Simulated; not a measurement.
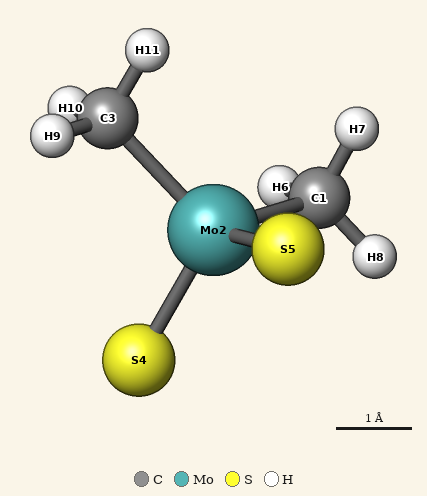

*The input geometry (ball-and-stick view, seen at an oblique angle; atoms are numbered from 1 in the order of the input). Sticks mark near contacts.*

# Molecular dynamics, with input and output: C2H6MoS2 (part 1 of 2)

C2H6MoS2, computed with RKS PBE-d3bjatm/def2-SVP.

The geometry comes from this level: PBE0-D4/def2-TZVP. Figures and captions count atoms from 1; the log counts them from 0 in places.

**Input file**
```yaml
crystal:
  periodic: [false, false, false]
  atoms:
    - {symbol: C, position_ang: [-1.708627, 0.379248, 0.340487]}
    - {symbol: Mo, position_ang: [0.075843, 0.156969, -0.706613]}
    - {symbol: C, position_ang: [1.642483, -0.570752, 0.453655]}
    - {symbol: S, position_ang: [-0.255278, -1.198915, -2.266289]}
    - {symbol: S, position_ang: [0.633023, 2.037268, -1.437858]}
    - {symbol: H, position_ang: [-1.989373, -0.606582, 0.727824]}
    - {symbol: H, position_ang: [-1.520024, 1.074715, 1.166229]}
    - {symbol: H, position_ang: [-2.522907, 0.767095, -0.273536]}
    - {symbol: H, position_ang: [2.573792, -0.685263, -0.103169]}
    - {symbol: H, position_ang: [1.336026, -1.547676, 0.844374]}
    - {symbol: H, position_ang: [1.800543, 0.136895, 1.275295]}
basis:
  gaussian: {orbitals: def2-SVP}
hamiltonian: {xc: {name: PBE}, dispersion: d3bjatm}
md: {timestep: 1 fs, n_steps: 50, ensemble: nve, temperature: 500, initial_velocities: maxwell_boltzmann, seed: 651}
```

Run on 4 threads of Arm Neoverse V2, 23 GiB of memory available, shared host.

Launched with:
```bash
dft run in.yaml --threads 4 --pin off --events-out ev --progress --plain --max-ram 11315MiB
```

**The program's output**
```
Functional definition: PBE
  name "PBE"
  cite "Perdew, Burke & Ernzerhof, Phys. Rev. Lett. 77, 3865 (1996) doi:10.1103/PhysRevLett.77.3865"
  parent pbe
  parameter kappa = 0.804
  parameter beta = 0.06672455060314922
  exchange = pbe_x(kappa = kappa, mu = beta*pi^2/3)
  correlation = pbe_c(beta = beta)
1377 factors; their error is unknown
mean field evaluation 1: about -25663.5657 eV, gradient 8.3e1 eV
mean field evaluation 2: about -25589.0371 eV, gradient 1.7e2 eV
mean field evaluation 4: about -25680.3644 eV, gradient 1.9e1 eV
mean field evaluation 8: about -25681.2390 eV, gradient 2.8e-1 eV
mean field evaluation 16: about -25681.1594 eV, gradient 5.0e-3 eV
mean field -25681.15944380 eV, -943.7652022447 hartree, gradient 4.3e-5 eV, S^2 0.000000; 0 other end points of the search recorded, 0 dependent functions left out
the calculation of the forces begins
reference -25681.15951360 eV, -943.7652048097 hartree; 32, 32 occupied and 93, 93 virtual orbitals, 1377 factors
md step     0: t =     0.00 fs  T =   500.0 K  F+E_penalty+E_count = -25681.52885484 eV  E_kin = 0.581670 eV  conserved = -25680.94718485 eV  (32 SCF iters)
these checks for a lower state are left out or cut short: starts, cluster_reference, orbital_swaps, neighbouring_geometries, increment
1377 factors; their error is unknown
mean field -25681.13240778 eV, -943.7642086891 hartree, gradient 2.1e-5 eV, S^2 0.000000; 0 other end points of the search recorded, 0 dependent functions left out
the calculation of the forces begins
reference -25681.13247773 eV, -943.7642112598 hartree; 32, 32 occupied and 93, 93 virtual orbitals, 1377 factors
md step     1: t =     1.00 fs  T =   479.8 K  F+E_penalty+E_count = -25681.50160754 eV  E_kin = 0.558155 eV  conserved = -25680.94345240 eV  (33 SCF iters, 15 dispersion substeps)
[... from here on the SCF iterations and repeated set-up lines of each step are left out, up to the last step ...]
md step     2: t =     2.00 fs  T =   423.5 K  F+E_penalty+E_count = -25681.43092123 eV  E_kin = 0.492685 eV  conserved = -25680.93823599 eV  (34 SCF iters, 15 dispersion substeps)
md step     3: t =     3.00 fs  T =   387.5 K  F+E_penalty+E_count = -25681.38966166 eV  E_kin = 0.450852 eV  conserved = -25680.93881002 eV  (35 SCF iters, 15 dispersion substeps)
md step     4: t =     4.00 fs  T =   373.5 K  F+E_penalty+E_count = -25681.37524611 eV  E_kin = 0.434511 eV  conserved = -25680.94073528 eV  (35 SCF iters, 15 dispersion substeps)
md step     5: t =     5.00 fs  T =   359.5 K  F+E_penalty+E_count = -25681.35905180 eV  E_kin = 0.418197 eV  conserved = -25680.94085506 eV  (35 SCF iters, 15 dispersion substeps)
md step     6: t =     6.00 fs  T =   338.7 K  F+E_penalty+E_count = -25681.33473506 eV  E_kin = 0.394034 eV  conserved = -25680.94070089 eV  (36 SCF iters, 15 dispersion substeps)
md step     7: t =     7.00 fs  T =   313.9 K  F+E_penalty+E_count = -25681.30527171 eV  E_kin = 0.365226 eV  conserved = -25680.94004570 eV  (35 SCF iters, 15 dispersion substeps)
md step     8: t =     8.00 fs  T =   298.2 K  F+E_penalty+E_count = -25681.28488401 eV  E_kin = 0.346963 eV  conserved = -25680.93792106 eV  (36 SCF iters, 15 dispersion substeps)
md step     9: t =     9.00 fs  T =   315.5 K  F+E_penalty+E_count = -25681.30491297 eV  E_kin = 0.367081 eV  conserved = -25680.93783201 eV  (36 SCF iters, 15 dispersion substeps)
md step    10: t =    10.00 fs  T =   361.1 K  F+E_penalty+E_count = -25681.36295667 eV  E_kin = 0.420108 eV  conserved = -25680.94284860 eV  (35 SCF iters, 15 dispersion substeps)
md step    11: t =    11.00 fs  T =   382.1 K  F+E_penalty+E_count = -25681.39021372 eV  E_kin = 0.444500 eV  conserved = -25680.94571398 eV  (35 SCF iters, 15 dispersion substeps)
md step    12: t =    12.00 fs  T =   352.6 K  F+E_penalty+E_count = -25681.35123665 eV  E_kin = 0.410165 eV  conserved = -25680.94107151 eV  (34 SCF iters, 15 dispersion substeps)
md step    13: t =    13.00 fs  T =   317.6 K  F+E_penalty+E_count = -25681.30796485 eV  E_kin = 0.369503 eV  conserved = -25680.93846193 eV  (36 SCF iters, 15 dispersion substeps)
md step    14: t =    14.00 fs  T =   305.9 K  F+E_penalty+E_count = -25681.29720218 eV  E_kin = 0.355817 eV  conserved = -25680.94138523 eV  (35 SCF iters, 15 dispersion substeps)
md step    15: t =    15.00 fs  T =   291.1 K  F+E_penalty+E_count = -25681.28089479 eV  E_kin = 0.338625 eV  conserved = -25680.94226991 eV  (36 SCF iters, 15 dispersion substeps)
md step    16: t =    16.00 fs  T =   258.1 K  F+E_penalty+E_count = -25681.24084031 eV  E_kin = 0.300253 eV  conserved = -25680.94058694 eV  (35 SCF iters, 15 dispersion substeps)
md step    17: t =    17.00 fs  T =   220.9 K  F+E_penalty+E_count = -25681.19655215 eV  E_kin = 0.257009 eV  conserved = -25680.93954336 eV  (36 SCF iters, 15 dispersion substeps)
md step    18: t =    18.00 fs  T =   193.4 K  F+E_penalty+E_count = -25681.16422808 eV  E_kin = 0.224959 eV  conserved = -25680.93926885 eV  (36 SCF iters, 15 dispersion substeps)
md step    19: t =    19.00 fs  T =   183.1 K  F+E_penalty+E_count = -25681.15143602 eV  E_kin = 0.212973 eV  conserved = -25680.93846291 eV  (35 SCF iters, 15 dispersion substeps)
md step    20: t =    20.00 fs  T =   199.1 K  F+E_penalty+E_count = -25681.17041833 eV  E_kin = 0.231633 eV  conserved = -25680.93878558 eV  (36 SCF iters, 15 dispersion substeps)
md step    21: t =    21.00 fs  T =   233.6 K  F+E_penalty+E_count = -25681.21407762 eV  E_kin = 0.271797 eV  conserved = -25680.94228077 eV  (36 SCF iters, 15 dispersion substeps)
md step    22: t =    22.00 fs  T =   252.1 K  F+E_penalty+E_count = -25681.23661843 eV  E_kin = 0.293304 eV  conserved = -25680.94331456 eV  (35 SCF iters, 15 dispersion substeps)
md step    23: t =    23.00 fs  T =   249.9 K  F+E_penalty+E_count = -25681.22954223 eV  E_kin = 0.290744 eV  conserved = -25680.93879844 eV  (34 SCF iters, 15 dispersion substeps)
md step    24: t =    24.00 fs  T =   268.3 K  F+E_penalty+E_count = -25681.25106284 eV  E_kin = 0.312171 eV  conserved = -25680.93889149 eV  (33 SCF iters, 15 dispersion substeps)
md step    25: t =    25.00 fs  T =   306.3 K  F+E_penalty+E_count = -25681.29962062 eV  E_kin = 0.356291 eV  conserved = -25680.94332991 eV  (35 SCF iters, 15 dispersion substeps)
md step    26: t =    26.00 fs  T =   318.3 K  F+E_penalty+E_count = -25681.31384793 eV  E_kin = 0.370349 eV  conserved = -25680.94349865 eV  (36 SCF iters, 15 dispersion substeps)
md step    27: t =    27.00 fs  T =   295.6 K  F+E_penalty+E_count = -25681.28462578 eV  E_kin = 0.343905 eV  conserved = -25680.94072094 eV  (37 SCF iters, 15 dispersion substeps)
md step    28: t =    28.00 fs  T =   266.2 K  F+E_penalty+E_count = -25681.24861350 eV  E_kin = 0.309627 eV  conserved = -25680.93898648 eV  (34 SCF iters, 15 dispersion substeps)
md step    29: t =    29.00 fs  T =   252.4 K  F+E_penalty+E_count = -25681.23248499 eV  E_kin = 0.293604 eV  conserved = -25680.93888089 eV  (35 SCF iters, 15 dispersion substeps)
md step    30: t =    30.00 fs  T =   258.5 K  F+E_penalty+E_count = -25681.24002135 eV  E_kin = 0.300726 eV  conserved = -25680.93929488 eV  (36 SCF iters, 15 dispersion substeps)
md step    31: t =    31.00 fs  T =   279.0 K  F+E_penalty+E_count = -25681.26508513 eV  E_kin = 0.324575 eV  conserved = -25680.94050981 eV  (36 SCF iters, 15 dispersion substeps)
md step    32: t =    32.00 fs  T =   296.6 K  F+E_penalty+E_count = -25681.28833891 eV  E_kin = 0.345021 eV  conserved = -25680.94331744 eV  (36 SCF iters, 15 dispersion substeps)
md step    33: t =    33.00 fs  T =   284.8 K  F+E_penalty+E_count = -25681.27455857 eV  E_kin = 0.331322 eV  conserved = -25680.94323646 eV  (34 SCF iters, 15 dispersion substeps)
md step    34: t =    34.00 fs  T =   255.7 K  F+E_penalty+E_count = -25681.23513131 eV  E_kin = 0.297465 eV  conserved = -25680.93766642 eV  (35 SCF iters, 15 dispersion substeps)
md step    35: t =    35.00 fs  T =   264.0 K  F+E_penalty+E_count = -25681.24521382 eV  E_kin = 0.307151 eV  conserved = -25680.93806260 eV  (35 SCF iters, 15 dispersion substeps)
md step    36: t =    36.00 fs  T =   304.4 K  F+E_penalty+E_count = -25681.29825574 eV  E_kin = 0.354161 eV  conserved = -25680.94409467 eV  (35 SCF iters, 15 dispersion substeps)
md step    37: t =    37.00 fs  T =   313.5 K  F+E_penalty+E_count = -25681.30933419 eV  E_kin = 0.364737 eV  conserved = -25680.94459712 eV  (35 SCF iters, 15 dispersion substeps)
md step    38: t =    38.00 fs  T =   275.6 K  F+E_penalty+E_count = -25681.26156653 eV  E_kin = 0.320586 eV  conserved = -25680.94098027 eV  (35 SCF iters, 15 dispersion substeps)
md step    39: t =    39.00 fs  T =   227.1 K  F+E_penalty+E_count = -25681.20250180 eV  E_kin = 0.264167 eV  conserved = -25680.93833527 eV  (35 SCF iters, 15 dispersion substeps)
md step    40: t =    40.00 fs  T =   201.5 K  F+E_penalty+E_count = -25681.17232869 eV  E_kin = 0.234410 eV  conserved = -25680.93791914 eV  (35 SCF iters, 15 dispersion substeps)
md step    41: t =    41.00 fs  T =   206.8 K  F+E_penalty+E_count = -25681.17940670 eV  E_kin = 0.240546 eV  conserved = -25680.93886102 eV  (35 SCF iters, 15 dispersion substeps)
md step    42: t =    42.00 fs  T =   230.5 K  F+E_penalty+E_count = -25681.20925592 eV  E_kin = 0.268113 eV  conserved = -25680.94114293 eV  (35 SCF iters, 15 dispersion substeps)
md step    43: t =    43.00 fs  T =   242.3 K  F+E_penalty+E_count = -25681.22648080 eV  E_kin = 0.281849 eV  conserved = -25680.94463197 eV  (35 SCF iters, 15 dispersion substeps)
md step    44: t =    44.00 fs  T =   210.1 K  F+E_penalty+E_count = -25681.18775610 eV  E_kin = 0.244425 eV  conserved = -25680.94333157 eV  (34 SCF iters, 15 dispersion substeps)
md step    45: t =    45.00 fs  T =   163.0 K  F+E_penalty+E_count = -25681.12493810 eV  E_kin = 0.189653 eV  conserved = -25680.93528477 eV  (34 SCF iters, 15 dispersion substeps)
md step    46: t =    46.00 fs  T =   180.5 K  F+E_penalty+E_count = -25681.14661433 eV  E_kin = 0.210023 eV  conserved = -25680.93659092 eV  (34 SCF iters, 15 dispersion substeps)
md step    47: t =    47.00 fs  T =   248.3 K  F+E_penalty+E_count = -25681.23413880 eV  E_kin = 0.288831 eV  conserved = -25680.94530755 eV  (35 SCF iters, 15 dispersion substeps)
md step    48: t =    48.00 fs  T =   274.3 K  F+E_penalty+E_count = -25681.26522569 eV  E_kin = 0.319110 eV  conserved = -25680.94611618 eV  (34 SCF iters, 15 dispersion substeps)
md step    49: t =    49.00 fs  T =   235.8 K  F+E_penalty+E_count = -25681.21581654 eV  E_kin = 0.274354 eV  conserved = -25680.94146263 eV  (35 SCF iters, 15 dispersion substeps)
these checks for a lower state are left out or cut short: starts, cluster_reference, orbital_swaps, neighbouring_geometries, increment
1377 factors; their error is unknown
mean field -25680.77835116 eV, -943.7511973483 hartree, gradient 6.9e-6 eV, S^2 0.000000; 0 other end points of the search recorded, 0 dependent functions left out
the calculation of the forces begins
reference -25680.77841954 eV, -943.7511998612 hartree; 32, 32 occupied and 93, 93 virtual orbitals, 1377 factors
1377 factors; their error is unknown
mean field evaluation 448: about -25680.7784 eV, gradient 4.0e-5 eV
mean field -25680.77835116 eV, -943.7511973483 hartree, gradient 3.6e-5 eV, S^2 0.000000; 1 other end points of the search recorded, 0 dependent functions left out
the calculation of the forces begins
reference -25680.77841954 eV, -943.7511998612 hartree; 32, 32 occupied and 93, 93 virtual orbitals, 1377 factors
md step    50: t =    50.00 fs  T =   181.1 K  F+E_penalty+E_count = -25681.14841051 eV  E_kin = 0.210688 eV  conserved = -25680.93772253 eV  (34 SCF iters, 15 dispersion substeps)
```

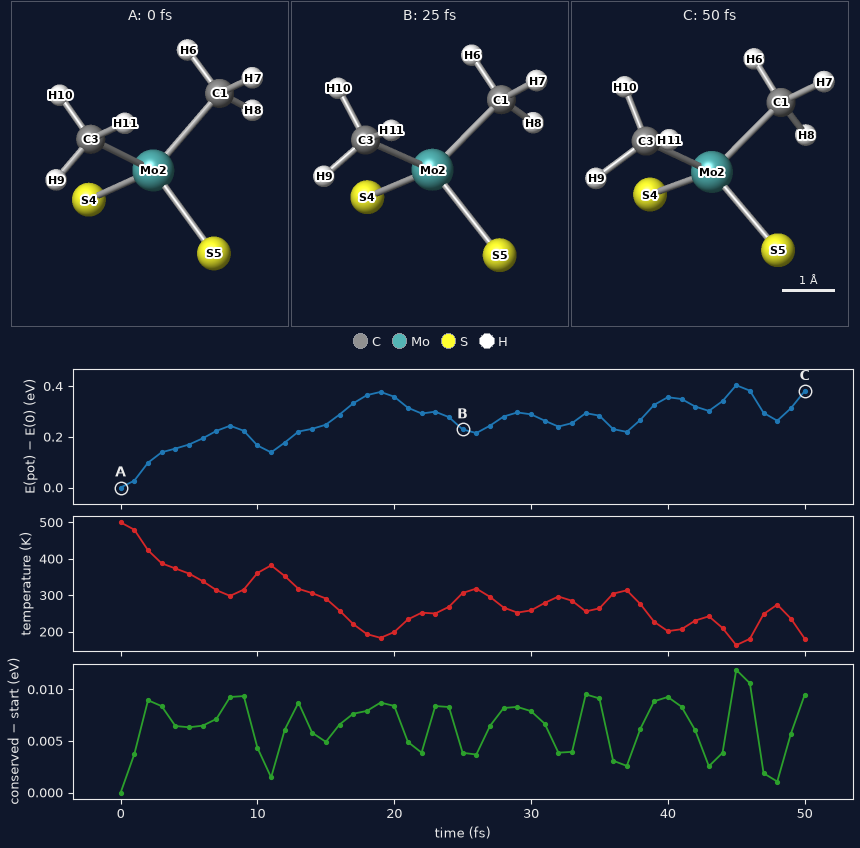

*Frames of the molecular dynamics (ball-and-stick, seen at a tilt) above the curves, on which the letters mark them.*

The trajectory kept here has 51 frames over 50 fs. The temperature starts at 500 K, ranges from 163 to 500 K and averages 253 K over the second half. The potential energy ends 0.380 eV above its first value. The conserved quantity stays within 0.012 eV. After an unweighted best fit of the last frame on the first, the root-mean-square displacement is 0.29 Å, and H11 has moved furthest (0.49 Å).

```
Total energy: -25681.14847889 eV, -943.7647992915 hartree
Atom 0 at    -1.786049     0.409559     0.116485 Å, force    -0.454405     0.365988     0.748298 eV/Å
Atom 1 at     0.132646     0.161559    -0.705673 Å, force    -1.111312    -0.676525     1.635970 eV/Å
Atom 2 at     1.674417    -0.645031     0.381072 Å, force     2.307749    -1.576058    -0.087972 eV/Å
Atom 3 at    -0.321948    -1.224971    -2.181047 Å, force    -0.099395    -0.824323    -1.390162 eV/Å
Atom 4 at     0.550639     2.074749    -1.376181 Å, force     0.621969     1.535810    -0.833859 eV/Å
Atom 5 at    -2.265455    -0.560174     0.414535 Å, force     0.290551     0.281420    -0.030065 eV/Å
Atom 6 at    -1.864775     1.171566     0.964616 Å, force     0.227874    -0.637769    -0.675640 eV/Å
Atom 7 at    -2.370703     0.807351    -0.745889 Å, force    -0.014929    -0.001247     0.153885 eV/Å
Atom 8 at     2.510591    -1.137470    -0.340626 Å, force    -1.613781     0.981815     1.344973 eV/Å
Atom 9 at     1.334319    -1.489879     1.067678 Å, force    -0.067702     0.440042    -0.640193 eV/Å
Atom 10 at     2.209859     0.071359     1.048408 Å, force    -0.086620     0.110849    -0.225235 eV/Å
Dipole moment:    -0.015252    -0.150819     0.491710 e Å
```

**Trajectory as extended XYZ (Å, eV, eV/Å), 19 of the 51 frames kept, from step=0 to step=50**
```
11
Properties=species:S:1:pos:R:3:forces:R:3 step=0 time_fs=0.0 energy=-25681.52886 temperature=500.0
C    -1.7086    0.3792    0.3405    0.3173  -0.0405  -0.1758
Mo    0.0758    0.1570   -0.7066   -0.0861  -0.2000   0.8709
C     1.6425   -0.5708    0.4537   -0.2802   0.1268  -0.1965
S    -0.2553   -1.1989   -2.2663   -0.1409  -0.5791  -0.6975
S     0.6330    2.0373   -1.4379    0.2433   0.8168  -0.3395
H    -1.9894   -0.6066    0.7278   -0.1372  -0.4926   0.1752
H    -1.5200    1.0747    1.1662    0.0988   0.3530   0.3943
H    -2.5229    0.7671   -0.2735   -0.4438   0.2056  -0.3161
H     2.5738   -0.6853   -0.1032    0.5037  -0.0658  -0.2847
H     1.3360   -1.5477    0.8444   -0.1541  -0.4855   0.1764
H     1.8005    0.1369    1.2753    0.0793   0.3614   0.3932
11
Properties=species:S:1:pos:R:3:forces:R:3 step=3 time_fs=3.0 energy=-25681.38966 temperature=387.5
C    -1.7170    0.3884    0.3166   -0.5273  -0.5498  -0.6717
Mo    0.0778    0.1535   -0.7006    0.2337   0.2013   0.2894
C     1.6719   -0.5713    0.4573   -1.9278  -0.5497   1.4664
S    -0.2640   -1.2090   -2.2683   -0.0534  -0.3332  -0.4153
S     0.6310    2.0594   -1.4402    0.0626   0.1543  -0.0851
H    -1.9887   -0.6417    0.6645    0.0543   0.2912   0.1203
H    -1.5113    1.0862    1.1332   -0.0093   0.2953   0.5351
H    -2.5641    0.7690   -0.3113    0.3377  -0.0663   0.2329
H     2.5262   -0.7994   -0.1428    1.4086   0.1759  -0.5936
H     1.3059   -1.6326    0.7887    0.2997   1.4907   0.0249
H     1.8133    0.1967    1.3106    0.1212  -1.1098  -0.9034
```
